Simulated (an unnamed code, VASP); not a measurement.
**Cross-check of LaCo2P2 between VASP and the unnamed code**

One calculation is typed for both programs; each brings its own data sets and cutoff. How far apart do they land?

Program: the unnamed code. Level of theory: plane waves, with VASP 6.6.1 beside it; single point at PBEsol, single point at LDA and single point at PBE. Results are calculated unless marked as measured.

## (1) Set-up

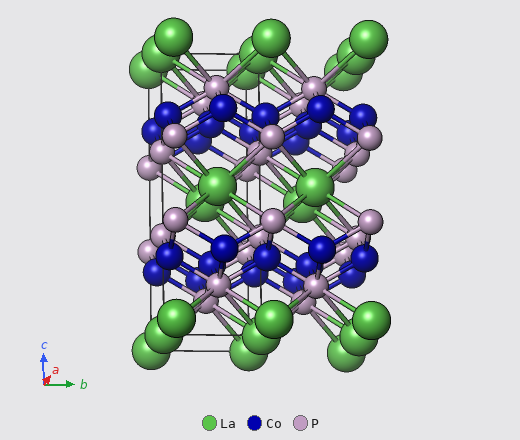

The cell as given, slightly off an axis (lanthanum green, cobalt blue, phosphorus pink). 2×2×1 cells are drawn. This picture shows the conventional cell, with its axes. Some periodic images of atoms are drawn too.

## (2) VASP: single point, PBEsol

With cell and atoms fixed, the geometry can't cause a difference; cores, projectors, grids and the points listed under the comparison can.

Lines of VASP's logs that name or quote its potential files are left out.

INCAR

```
SYSTEM = LaCo2P2
PREC = Accurate
ENCUT = 400
EDIFF = 1E-06
NELM = 150
ISMEAR = 1
SIGMA = 0.15
LREAL = .FALSE.
ALGO = Normal
GGA = PS
NBANDS = 28
ISPIN = 2
MAGMOM = 0 2 2 0 0
LMAXMIX = 6
AMIX = 0.2
BMIX = 1E-04
AMIX_MAG = 0.8
BMIX_MAG = 1E-04
LORBIT = 11
LWAVE = .FALSE.
LCHARG = .FALSE.
KPAR = 4
```

POSCAR

```
LaCo2P2
1.0
   -1.9001893235      1.9001893235      5.5070500327
    1.9001893235     -1.9001893235      5.5070500327
    1.9001893235      1.9001893235     -5.5070500327
La Co P
1 2 2
Direct
    0.0000000000      0.0000000000      0.0000000000
    0.2500000000      0.7500000000      0.5000000000
    0.7500000000      0.2500000000      0.5000000000
    0.6496509100      0.6496509100      0.0000000000
    0.3503490900      0.3503490900      0.0000000000
```

KPOINTS

```
Automatic mesh
0
Gamma
12 12 12
0 0 0
```

The projector-augmented-wave data sets are La, Co and P (PBE family, release 64).

Started as:

```
$ mpirun -np 4 vasp_std
```

Numbers of over 12 decimals in the logs are rounded to 6 here.

What it wrote:

```text
[banner, memory and clock lines left out]
running    4 mpi-ranks, on    1 nodes
 distrk:  each k-point on    1 cores,    4 groups
 distr:  one band on    1 cores,    1 groups

 POSCAR found type information on POSCAR LaCoP
 POSCAR found :  3 types and       5 ions
|                                                                             |
|               ----> ADVICE to this user running VASP <----                  |
|                                                                             |
|     You enforced a specific xc type in the INCAR file but a different       |
|     [... a line on the potential file left out ...]
|     I HOPE YOU KNOW WHAT YOU ARE DOING!                                     |
|                                                                             |

 LDA part: xc-table for (Slater+PW92), standard interpolation
 POSCAR, INCAR and KPOINTS ok, starting setup
 FFT: planning ... GRIDC
 FFT: planning ... GRID_SOFT
 FFT: planning ... GRID
 WAVECAR not read
 entering main loop
       N       E                     dE             d eps       ncg     rms          rms(c)
DAV:   1     0.267522459694E+03    0.26752E+03   -0.12681E+04 18872   0.156E+03
DAV:   2     0.381334165929E+01   -0.26371E+03   -0.24634E+03 19632   0.301E+02
DAV:   3    -0.385816521906E+02   -0.42395E+02   -0.39978E+02 24716   0.130E+02
DAV:   4    -0.422228467040E+02   -0.36412E+01   -0.34847E+01 33448   0.397E+01
DAV:   5    -0.423923598696E+02   -0.16951E+00   -0.16708E+00 28528   0.762E+00    0.271E+01
DAV:   6    -0.470843251321E+02   -0.46920E+01   -0.16318E+02 32412   0.129E+02    0.287E+01
DAV:   7    -0.377838851444E+02    0.93004E+01   -0.34298E+01 28320   0.768E+01    0.101E+01
DAV:   8    -0.379031659767E+02   -0.11928E+00   -0.12154E+01 33164   0.212E+01    0.737E+00
DAV:   9    -0.377422844596E+02    0.16088E+00   -0.20922E+00 32184   0.132E+01    0.202E+00
DAV:  10    -0.377178247733E+02    0.24460E-01   -0.20028E-01 32612   0.356E+00    0.149E+00
DAV:  11    -0.377063429820E+02    0.11482E-01   -0.47313E-02 30988   0.164E+00    0.656E-01
DAV:  12    -0.377063644168E+02   -0.21435E-04   -0.71368E-03 33376   0.582E-01    0.351E-01
DAV:  13    -0.377065717352E+02   -0.20732E-03   -0.16357E-03 32060   0.299E-01    0.183E-01
DAV:  14    -0.377067279143E+02   -0.15618E-03   -0.69213E-04 31616   0.161E-01    0.846E-02
DAV:  15    -0.377068145822E+02   -0.86668E-04   -0.38979E-04 34520   0.132E-01    0.474E-02
DAV:  16    -0.377068607334E+02   -0.46151E-04   -0.16206E-04 33856   0.886E-02    0.309E-02
DAV:  17    -0.377068614818E+02   -0.74838E-06   -0.26188E-05 34248   0.402E-02    0.203E-02
DAV:  18    -0.377068676832E+02   -0.62015E-05   -0.47737E-05 29352   0.433E-02    0.983E-03
DAV:  19    -0.377068668336E+02    0.84964E-06   -0.54793E-06 28632   0.188E-02
   1 F= -.37706867E+02 E0= -.37707584E+02  d E =0.215127E-02  mag=     1.0017
```

Parts of OUTCAR (step 2):

```text
ion  position               nearest neighbor table
   1  0.000  0.000  0.000-   4 3.15   4 3.15   5 3.15   4 3.15   5 3.15   5 3.15   4 3.15   5 3.15
                             2 3.35   3 3.35   3 3.35   2 3.35   3 3.35   2 3.35   2 3.35   3 3.35
   2  0.250  0.750  0.500-   5 2.20   4 2.20   5 2.20   4 2.20   3 2.69   3 2.69   3 2.69   3 2.69
                             1 3.35   1 3.35   1 3.35   1 3.35
   3  0.750  0.250  0.500-   5 2.20   4 2.20   5 2.20   4 2.20   2 2.69   2 2.69   2 2.69   2 2.69
                             1 3.35   1 3.35   1 3.35   1 3.35
   4  0.650  0.650  0.000-   2 2.20   3 2.20   2 2.20   3 2.20   1 3.15   1 3.15   1 3.15   1 3.15

  LATTYP: Found a body centered tetragonal cell.
 ALAT       =     3.8003786470
 C/A-ratio  =     2.8981586017

 Subroutine GETGRP returns: Found 16 space group operations
 (whereof 16 operations were pure point group operations)

The static configuration has the point symmetry D_4h.

 Found    163 irreducible k-points:

   k-points           NKPTS =    163   k-points in BZ     NKDIM =    163   number of bands    NBANDS=     28

   dimension x,y,z NGX =    40 NGY =   40 NGZ =   40
   dimension x,y,z NGXF=    80 NGYF=   80 NGZF=   80

   ENCUT  =  400.0 eV  29.40 Ry    5.42 a.u.   9.99  9.99  9.99*2*pi/ulx,y,z

   NELECT =      39.0000    total number of electrons

 k-points in reciprocal lattice and weights: Automatic mesh
   0.00000000  0.00000000  0.00000000       0.001
   0.08333333  0.00000000 -0.00000000       0.005
   0.16666667  0.00000000  0.00000000       0.005
   0.25000000  0.00000000 -0.00000000       0.005
   0.33333333 -0.00000000  0.00000000       0.005
   0.41666667  0.00000000 -0.00000000       0.005
   0.50000000  0.00000000 -0.00000000       0.002
   0.08333333  0.08333333 -0.00000000       0.005
   0.16666667  0.08333333 -0.00000000       0.009
[...]
-0.41666667 -0.41666667  0.41666667       0.001
   0.50000000  0.50000000  0.50000000       0.001

 average (electrostatic) potential at core
       1 -93.6955       2 -78.4221       3 -78.4221       4 -78.7575       5 -78.7575

 E-fermi :   9.9801

 spin component 1
 k-point     1 :       0.0000    0.0000    0.0000
  band No.  band energies     occupation
    ...
     16       8.6239      1.00000
     17       8.8507      1.00000
     18       8.8507      1.00000
     19       9.2128      1.00000
     20       9.2342      1.00000
     21      11.5110     -0.00000
     22      11.5110     -0.00000
     23      11.9783     -0.00000
     24      12.1330     -0.00000
     25      12.4526     -0.00000
    ...

 k-point     2 :       0.0833    0.0000   -0.0000
  band No.  band energies     occupation
    ...
     16       8.5888      1.00000
     17       8.7611      1.00000
     18       8.8014      1.00000
     19       9.2967      1.00000
     20       9.3102      1.00000
     21      11.4023     -0.00000
     22      11.4142     -0.00000
     23      12.0442     -0.00000
     24      12.1436     -0.00000
     25      12.4478     -0.00000
    ...

 k-point     3 :       0.1667    0.0000    0.0000
  band No.  band energies     occupation
    ...
     16       8.4758      1.00000
     17       8.5753      1.00000
     18       8.6824      1.00000
     19       9.3889      1.00000
     20       9.5224      1.00007
     21      11.1295     -0.00000
     22      11.3243     -0.00000
     23      12.1474     -0.00000
     24      12.1650     -0.00000
     25      12.4349     -0.00000
    ...

 k-point     4 :       0.2500    0.0000   -0.0000
  band No.  band energies     occupation
    ...
     16       8.3366      1.00000
     17       8.3418      1.00000
     18       8.5902      1.00000
     19       9.3853      1.00000
     20       9.7884      1.03506
     21      10.8377     -0.00000
     22      11.5176     -0.00000
     23      11.9605     -0.00000
     24      12.2102     -0.00000
     25      12.4222     -0.00000
    ...

 k-point     5 :       0.3333   -0.0000    0.0000
  band No.  band energies     occupation
    ...
     15       8.0602      1.00000
     16       8.0720      1.00000
     17       8.2487      1.00000
     18       8.5221      1.00000
     19       9.4537      1.00000
     20       9.9970      0.40527
     21      10.7225     -0.00000
     22      11.4800     -0.00000
     23      11.8715     -0.00000
     24      12.2691     -0.00000
    ...

 k-point     6 :       0.4167    0.0000   -0.0000
  band No.  band energies     occupation
    ...
     15       7.7821      1.00000
     16       7.8743      1.00000
     17       8.1987      1.00000
     18       8.3872      1.00000
     19       9.7645      1.03036
     20      10.0127      0.32038
     21      10.8924     -0.00000
     22      10.9040     -0.00000
     23      12.1113     -0.00000
     24      12.3124     -0.00000
    ...

  Total       -2.2265715     -2.2265715     -1.2774517      0.0000000      0.0000000      0.0000000
  in kB      -44.8512410    -44.8512410    -25.7325201      0.0000000      0.0000000      0.0000000
  external PRESSURE =     -38.4783340 kB  Pullay stress =       0.0000000 kB

  energy-cutoff  :      400.00
  volume of cell :       79.54
      direct lattice vectors                 reciprocal lattice vectors
    -1.900189324  1.900189324  5.507050033     0.000000000  0.263131675  0.090792711
     1.900189324 -1.900189324  5.507050033     0.263131675  0.000000000  0.090792711
     1.900189324  1.900189324 -5.507050033     0.263131675  0.263131675  0.000000000

 POSITION                                       TOTAL-FORCE (eV/Angst)
 -----------------------------------------------------------------------------------
      0.00000      0.00000      0.00000         0.000000      0.000000      0.000000
      1.90019      0.00000      2.75353         0.000000      0.000000      0.000000
      0.00000      1.90019      2.75353         0.000000      0.000000     -0.000000
      0.00000      0.00000      7.15532         0.000000      0.000000     -0.327555
      0.00000      0.00000      3.85878        -0.000000     -0.000000      0.327555
 -----------------------------------------------------------------------------------
    total drift:                               -0.000000     -0.000000     -0.000000

  FREE ENERGIE OF THE ION-ELECTRON SYSTEM (eV)
  ---------------------------------------------------
  free  energy   TOTEN  =       -37.7068668336 eV

  energy  without entropy=      -37.7090181039  energy(sigma->0) =      -37.70758392

 total charge
# of ion       s       p       d       f       tot
--------------------------------------------------
    1        2.022   5.629   0.746   0.163   8.560
    2        0.461   0.607   7.505   0.000   8.574
    3        0.461   0.607   7.505   0.000   8.574
    4        1.021   1.464   0.000   0.000   2.485
    5        1.021   1.464   0.000   0.000   2.485
--------------------------------------------------
tot          4.987   9.772  15.756   0.163  30.677

 magnetization (x)
# of ion       s       p       d       f       tot
--------------------------------------------------
    1       -0.001   0.001   0.008  -0.001   0.007
    2        0.008  -0.000   0.483   0.000   0.490
    3        0.008  -0.000   0.483   0.000   0.490
    4        0.001   0.006   0.000   0.000   0.008
    5        0.001   0.006   0.000   0.000   0.008
--------------------------------------------------
tot          0.018   0.013   0.974  -0.001   1.003

[... 6 further parts left out ...]
```

The run ends at a pressure of -3.85 GPa, with forces up to 0.33 eV/Å.

[end of part 1 of 3]

[Lines on the potential files, build, host, timing and source positions are cut from VASP's logs without a mark.]

[Logs are printed without paths, hosts, clocks, repeated set-up lines and the standing remarks that a program may print on its own settings, such as how far it seeks lower states.]

[Hosts, paths, dates, database ids (printed as entryN), source tags and the programs' standing remarks are cut or masked in the printed files.]
